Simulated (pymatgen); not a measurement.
# Reading strain from powder lines: Mg₃BeAl₈O₁₆

Mg₃BeAl₈O₁₆, hexagonal, space group P6₃mc (No. 186), a = 5.687 Å and c = 18.337 Å. Kinematic patterns for Co Kα radiation (1.7903 Å), computed for this cell and for copies with all axes scaled by −2.0 % and +2.0 %.

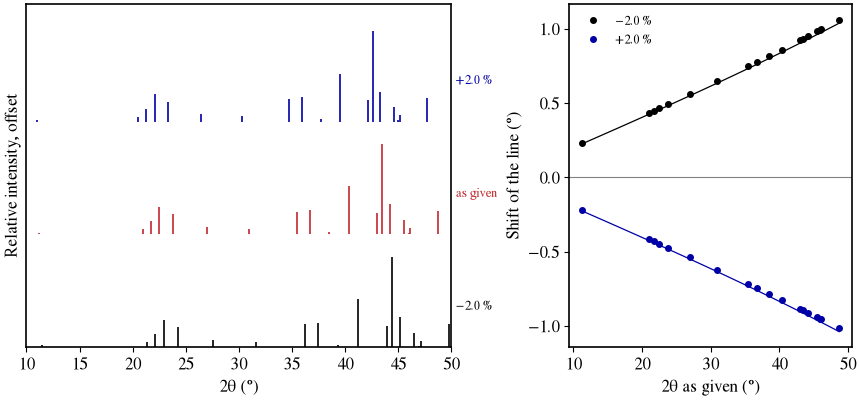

When every axis shrinks by 2.0 %, (002) at 11.21° moves by 0.23° and (204) at 48.74° by 1.06°. Differentiating Bragg's law gives Δ(2θ) = −2 tan θ · Δd/d (the curves on the right), so the same strain shifts lines at high angles most. That's why lattice constants are best taken from them.

Wall times of the underlying runs (pymatgen, X-ray powder pattern, Mg3BeAl8O16): 3 runs, 2.1 to 2.2 s each, on 1 thread of Arm Neoverse N1, shared host.
